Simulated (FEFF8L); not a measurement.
# Fine structure above the Bi L₃ edge of Bi₂Te₃ at several temperatures

Tellurobismuthite (Bi₂Te₃) in the trigonal space group R3̄m, with a = 4.386 Å and c = 30.497 Å. The EXAFS of the Bi atoms was computed with FEFF from the structure: scattering paths within 6.4 Å, amplitude factor 0.9. Left: the oscillations, weighted by k². Right: the size of their Fourier transform over k from 3 to 14.5 1/Å. The nearest neighbours are three Te at 3.07 Å, three Te at 3.25 Å, six Bi at 4.39 Å and three Bi at 4.79 Å.

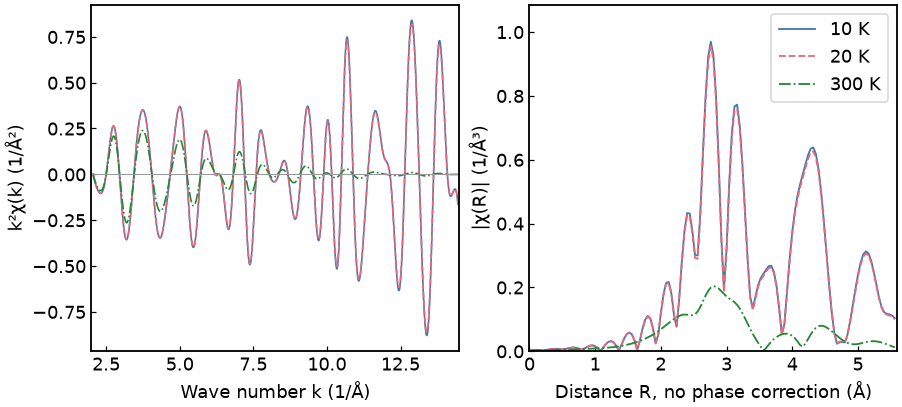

From 10 to 300 K the oscillations between 8 and 12 1/Å shrink to 7 % of their size, and the transform's peak at 2.76 Å, the highest at 10 K, to 21 %. The thermal motion of the atoms smears the distances, which damps the signal more the larger k is. Its size comes from a correlated Debye model with an assumed Debye temperature of 140 K, not from measured or computed vibrations. As all pairs share one Debye temperature, stiff bonds come out too soft and soft ones too stiff. The atoms keep the same mean places at all temperatures: expansion and changes of structure are left out.

Wall times of the underlying runs (FEFF8L, Bi2Te3, core hole full), all on 1 thread of Arm Neoverse V2, shared host:

| run | runs | wall time |
| --- | --- | --- |
| EXAFS paths | 1 | 3 s |
| EXAFS from stored paths | 2 | 0.03 to 0.05 s each |

Each time is that of one step. Some steps read the files of earlier runs, which need not all be listed here.
